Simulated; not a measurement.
## Predicting a coupling of FeSb from a short series in isotropic strain

How does one exchange coupling of FeSb follow strain? One row of the series is withheld as a test of the fit.

Method: PBEsol; plane-wave spin-polarised DFT, collinear, PAW, exchange couplings from one run's states; PAW set soft_1.

The database entry behind the starting cell differs from later determinations by our own check (0.1 to 0.3 % short, probably kX units), so it need not match the best structure at ambient conditions.

In doubt: couplings from runs with rigid moments are approximate, which bears on exchange couplings and what follows from them; warnings of the run leave room for a lower electronic state (in some of the runs), so energies may not be the lowest and differences between runs may mislead.

**1. The starting structure**

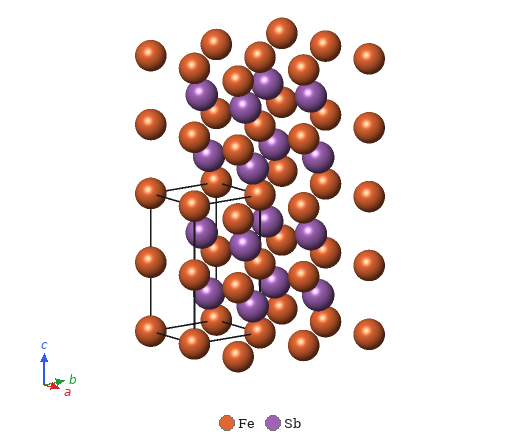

Start, viewed slightly off an axis; iron orange, antimony purple. 2×2×2 cells are drawn. Some periodic images of atoms are drawn too.

Coordinates:

```cif
data_structure
_symmetry_space_group_name_H-M 'P 1'
_symmetry_Int_Tables_number 1
_cell_length_a 4.0600
_cell_length_b 4.0600
_cell_length_c 5.1300
_cell_angle_alpha 90.000
_cell_angle_beta 90.000
_cell_angle_gamma 120.000
_cell_volume 73.23
loop_
_atom_site_label
_atom_site_type_symbol
_atom_site_fract_x
_atom_site_fract_y
_atom_site_fract_z
_atom_site_occupancy
Fe1 Fe 0.00000 0.00000 0.00000 1
Fe2 Fe 0.00000 0.00000 0.50000 1
Sb3 Sb 0.33333 0.66667 0.25000 1
Sb4 Sb 0.66667 0.33333 0.75000 1
```

**2. The reference run**

input.yaml reads:

```yaml
crystal:
  lattice:
    - [4.06, 0.0, 0.0]
    - [-2.03, 3.5160631394, 0.0]
    - [0.0, 0.0, 5.13]
  atoms:
    - { symbol: Fe, position: [0.0, 0.0, 0.0], spin: 1.6 }
    - { symbol: Fe, position: [0.0, 0.0, 0.5], spin: 1.6 }
    - { symbol: Sb, position: [0.3333333333, 0.6666666667, 0.25] }
    - { symbol: Sb, position: [0.6666666667, 0.3333333333, 0.75] }
magnetization:
  spin_polarized: true
kpoints:
  mp_grid: { grid: [12, 12, 8] }
  band_path:
    path:
      - [0.0, 0.0, 0.0]
      - [0.5, 0.0, 0.0]
      - [0.3333333333, 0.3333333333, 0.0]
      - [0.0, 0.0, 0.0]
      - [0.0, 0.0, 0.5]
      - [0.5, 0.0, 0.5]
      - [0.3333333333, 0.3333333333, 0.5]
    npoints: 11
hamiltonian:
  xc: pbesol
  pseudopotentials: { kind: paw, paw: { folder: soft_1 }, xc_functional: pbe }
scf:
  occupations: { method: fermi_dirac, width: 0.1 }
  lower_state_search: "off"
output:
  write_bands: true
  eigenstates:
    nscf_kmesh: { grid: [12, 12, 8] }
    top_band: c62
    exchange_couplings: { magnetic: [{ species: Fe }], moments: rigid }
checkpoint:
  read: ground.run
```

The run is started by

```console
dft run input.yaml --threads 4 --pin off --max-ram 8192MiB --backend cpu --events-out ev --progress --plain --runs-dir out
```

Numbers of over 12 decimals in the logs are rounded to 6 here.

Output:

```text
[...]
k-point 0 ↑: bands = [... 27 lower, 12.6027, 13.2365, 13.2365, 14.8706, 14.8706, 14.9962, 17.0638, 17.0638, ... 5 higher]
  k-point 1 ↑: bands = [... 27 lower, 12.4813, 13.1031, 13.1031, 14.8451, 15.0987, 15.0987, 17.0512, 17.0512, ... 5 higher]
  k-point 2 ↑: bands = [... 27 lower, 12.1475, 12.8621, 12.8621, 14.5267, 15.5927, 15.5927, 16.6456, 16.9990, ... 5 higher]
  k-point 94 ↓: bands = [... 27 lower, 13.6474, 14.0434, 14.0434, 14.7068, 14.7068, 14.8303, 14.8303, 19.1851, ... 5 higher]
[key lines of the parts left out:]
SCF converged after 2 iterations
Magnetization: 3.0177 μB (32.5089 up, 29.4911 down)
Free energy (F): -21714.020410 eV
Fermi energy:    14.266612 eV
```

The job ended after 37 s (4 threads of Intel Xeon Platinum 8488C (Sapphire Rapids), shared host; peak memory 0.98 GiB).

The state is ferromagnetic, the couplings are taken by the formula for rigid moments, and E = −Σ J_ij e_i·e_j over ordered pairs of unit vectors. The series follows the Fe–Fe pairs at 2.56 Å that are the strongest in this run. The other runs scale the cell and the atoms with it by 1 + ε, without relaxing, and converge the same order anew.

**3. The series**

| strain ε (%) | J (meV) | mean-field temperature (K) | largest moment (μB) | cheapest rotation on the mesh | gap |
| --- | --- | --- | --- | --- | --- |
| -4 | 30.67 | 553 | 1.12 | negative | none |
| -2 | 33.23 | 603 | 1.34 | negative | none |
| -1 | ? | ? | ? | ? | ? |
| 0 | 34.28 | 637 | 1.62 | negative | none |
| +1 | 34.69 | 650 | 1.81 | negative | none |
| +2 | 35.83 | 681 | 2.00 | negative | none |
| +4 | 39.14 | 780 | 2.35 | negative | none |

The cheapest rotation is the lowest energy of a small turn of the moments; a negative one marks a state that is not the lowest by its couplings. Wanted: J at strain ε = -1 %.

**4. The fit**

J is a net of several terms, and no law is assured; as a first guess try a power of the distance, |J| ∝ d^(−n), a straight line of ln|J| against ln(1 + ε): ln|J| = a + b ln(1 + ε), with n = −b.

| x = ln(1 + ε) | y = ln\|J\| | x − x̄ | y − ȳ | fit |
| --- | --- | --- | --- | --- |
| -0.04082 | 3.423 | -0.0421 | -0.119 | 3.426 |
| -0.02020 | 3.503 | -0.0215 | -0.0388 | 3.483 |
| 0 | 3.535 | -0.00132 | -0.00772 | 3.539 |
| 0.009950 | 3.546 | 0.00863 | 0.00417 | 3.566 |
| 0.01980 | 3.579 | 0.0185 | 0.0365 | 3.593 |
| 0.03922 | 3.667 | 0.0379 | 0.125 | 3.647 |

With x̄ = 0.001325 and ȳ = 3.542, least squares gives b = Σ(x − x̄)(y − ȳ)/Σ(x − x̄)² = 2.761 and a = ȳ − b x̄ = 3.539. At x = -0.01005 the line gives y = 3.511, so J = 33.5 meV.

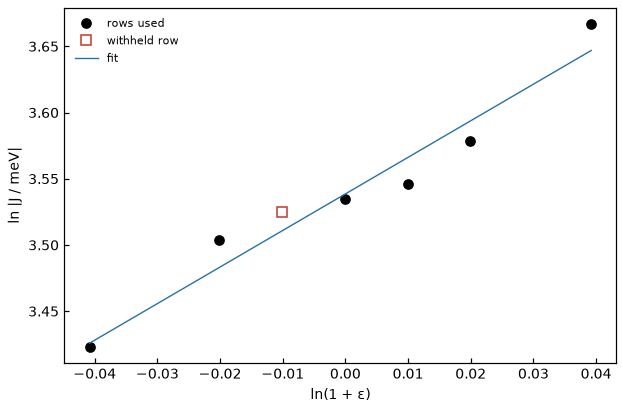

The straight-line fit, with the withheld run beside it.

**5. Summary of results**

```
J predicted by the fit                     : 33.5 meV
J of the withheld run                      : 33.9 meV
mean-field temperature of the withheld run : 621 K
largest moment of the withheld run         : 1.47 μB
its cheapest rotation and gap              : negative, none
```

In words: The fit predicts 33.5 meV, and the withheld run gave 33.9 meV: a miss of 1.4 %. The line holds the rows used within 3 % of J. The mean exponent is n = -2.8; between neighbouring rows it runs from -4.6 to -1.2. This coupling grows as the lattice expands, against what falling overlap alone would give. In 7 of the 7 runs the program gave no Tyablikov temperature (state not lowest). In every row the state is not the lowest by its own couplings, so another order may lie lower. Where the cheapest rotation is negative the state is not the lowest by its own couplings, or nearly so, and the mean-field temperature can be that of another order; the fit is made on J alone. At constrained moments the reference run gives 28.6 meV for these pairs.

**Limits.** Computed site moments are counted inside spheres whose size follows the cell. Couplings at rigid moments can miss size and sign. Atoms were strained with the cell and not relaxed. Temperatures are mean-field values for classical spins, which lie above the model's own transition. Against total energies, these couplings put the other orders at 34 meV («antiferro q=(0,1/2,1/2) +−+−», self-consistent 30), 60 meV («antiferro q=(0,0,1/2) +−+−», self-consistent 52), 105 meV («antiferro q=(0,1/2,0) +−−+», self-consistent 127) and 123 meV («antiferro +−», self-consistent 141) a magnetic atom above «ferro ++» (free energies at a smearing of 0.1 eV; pairs out to 11.2 Å, the last 1 Å of which moves the sums by up to 1.8 meV; q in fractions of the reciprocal vectors of the smallest cell). The cell is a database entry; whether it is the phase that this substance takes at low temperature was not checked, so the results belong to this structure alone. The program's own search for lower states was off in the run that this rests on.

[Logs and program files are shortened in this print: banners, set-up blocks, solver, clock and traceback lines can be left out without a mark of their own.]

[Logs are printed without paths, hosts, clocks, repeated set-up lines and the standing remarks that a program may print on its own settings, such as how far it seeks lower states.]

[Hosts, paths, dates, database ids (printed as entryN), source tags and the programs' standing remarks are cut or masked in the printed files.]

[Where a cell is said to come from a database of computed structures, the database is the Materials Project.]
